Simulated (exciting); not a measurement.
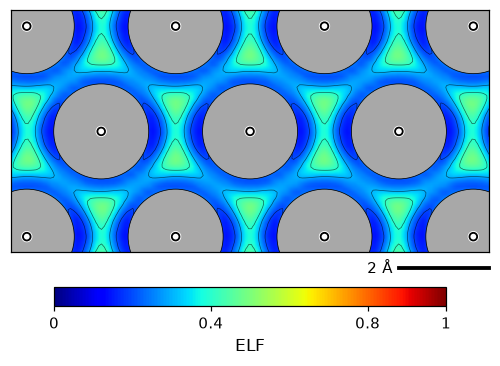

Ta. Electron localisation function on the (11̄0) plane of the conventional cell. Circles mark the nuclei in the plane (Ta). Grey discs cover the atomic cores.

Space group Im-3m.

These are results of exciting sodium, Kohn-Sham DFT of a periodic cell, PBEsol, spin-orbit coupling, all-electron LAPW+lo, shipped species files, not measurements.

The calculation treats all electrons.

Input file:

```
<input>
  <title>Ta</title>
  <structure speciespath="./" tshift="false">
    <crystal scale="1">
      <basevect>-3.120466955072 3.120466955072 3.120466955072</basevect>
      <basevect>3.120466955072 -3.120466955072 3.120466955072</basevect>
      <basevect>3.120466955072 3.120466955072 -3.120466955072</basevect>
    </crystal>
    <species speciesfile="Ta.xml" rmt="2.3">
      <atom coord="0.000000000000 0.000000000000 0.000000000000"/>
    </species>
  </structure>
  <groundstate do="fromscratch" ngridk="8 8 8" rgkmax="9" gmaxvr="14" lmaxapw="10" lmaxmat="10" lmaxvr="8" xctype="GGA_PBE_SOL" stype="Fermi Dirac" swidth="0.00183747" nempty="20" ValenceRelativity="iora*" epsengy="1e-05" epspot="1e-05" maxscl="60" outputlevel="normal">
    <spin spinorb="true"/>
  </groundstate>
  <properties>
    <bandstructure>
      <plot1d>
        <path steps="80">
          <point coord="0 0 0" label="G"/>
          <point coord="0.5 -0.5 0.5" label="H"/>
          <point coord="0 0 0.5" label="N"/>
          <point coord="0 0 0" label="G"/>
          <point coord="0.25 0.25 0.25" label="P"/>
          <point coord="0.5 -0.5 0.5" label="H" breakafter="true"/>
          <point coord="0.25 0.25 0.25" label="P"/>
          <point coord="0 0 0.5" label="N"/>
        </path>
      </plot1d>
    </bandstructure>
    <chargedensityplot>
      <plot3d>
        <box grid="15 15 15">
          <origin coord="0 0 0"/>
          <point coord="1 0 0"/>
          <point coord="0 1 0"/>
          <point coord="0 0 1"/>
        </box>
      </plot3d>
    </chargedensityplot>
    <elfplot>
      <plot3d>
        <box grid="15 15 15">
          <origin coord="0 0 0"/>
          <point coord="1 0 0"/>
          <point coord="0 1 0"/>
          <point coord="0 0 1"/>
        </box>
      </plot3d>
    </elfplot>
    <exccplot>
      <plot3d>
        <box grid="15 15 15">
          <origin coord="0 0 0"/>
          <point coord="1 0 0"/>
          <point coord="0 1 0"/>
          <point coord="0 0 1"/>
        </box>
      </plot3d>
    </exccplot>
  </properties>
</input>
```

Command:

```sh
OMP_NUM_THREADS=1 exciting_smp
```

Below, planes, directions and counts refer to the conventional cell (a = 3.30 Å, b = 3.30 Å, c = 3.30 Å, α = 90.00°, β = 90.00°, γ = 90.00°).

> Interpret the plot.

The section cuts through Ta sites. Ta–Ta (2.86 Å): the ELF is about 0.30 at the midpoint (no shared electron pair shows on this line).

Time and hardware: the PBEsol band structure with spin-orbit coupling behind this took 3.2 min of wall time on one thread of Arm Neoverse V1. The host was shared with other jobs, which can slow a run.
